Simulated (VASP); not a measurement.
# Bands of Ta₂Si along high-symmetry lines

Ta₂Si, tetragonal, space group I4/mcm (No. 140); a = 6.176 Å and c = 5.047 Å. These bands were computed with PBEsol in VASP (8 × 8 × 8 k-points). Zero is the Fermi level.

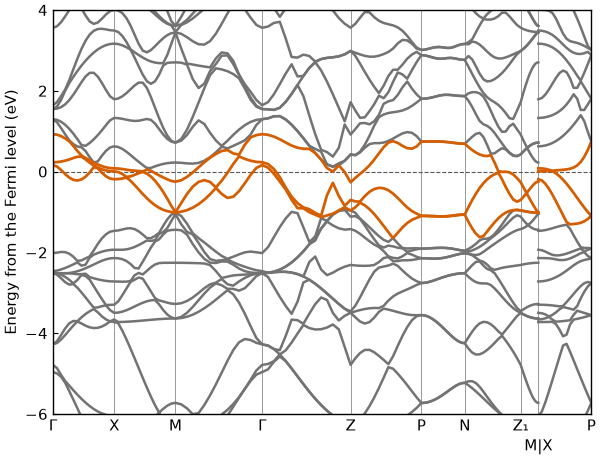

There is no gap: three bands pass through the Fermi level on the path. The lowest of them runs from −1.65 eV between P and Z (about 40 % of the way from P) to 0.16 eV at Γ. Another, higher up, runs from −1.11 eV between P and N (about 47 % of the way from P) to 0.38 eV between Γ and M (about 27 % of the way from Γ). The run leaves out spin–orbit coupling, which for Ta splits and shifts bands noticeably. The run says nothing on whether this crystal structure is the stable one.

Measured cost: 77 s on 4 MPI ranks of Intel Xeon 6975P-C (Granite Rapids), shared host (VASP, SCF and bands, PBEsol, Ta2Si, 6 atoms, k-mesh 8×8×8, cutoff 400 eV).
